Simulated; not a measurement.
# Magnetic order in a calculation of MnI₂O₆

MnI₂O₆ in the monoclinic space group P2₁. Collinear spins, PBEsol+U. Arrows show the moments; their direction in space is only a way to draw them. Other atoms are drawn small. Thin lines mark a cell that repeats in the calculation.

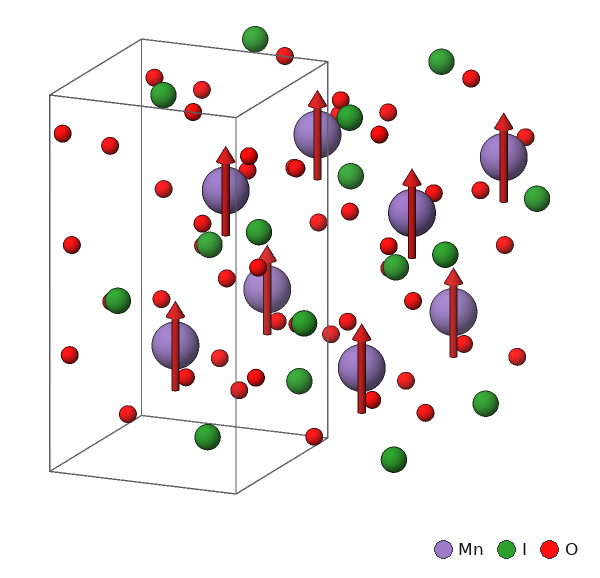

The Mn atoms carry 4.16 μB each, as the program attributes them to the atoms. All Mn moments point the same way: the order is ferromagnetic. Whether this order is the lowest in energy takes runs of other orders to tell.

The run (SCF, PBEsol+U, spin-polarised, MnI2O6, 18 atoms, k-mesh 4×6×4, cutoff 420 eV) took 4.3 s on 1 × NVIDIA GB200 (shared by up to 2 runs) with 32 threads of Arm Neoverse V2, shared host.
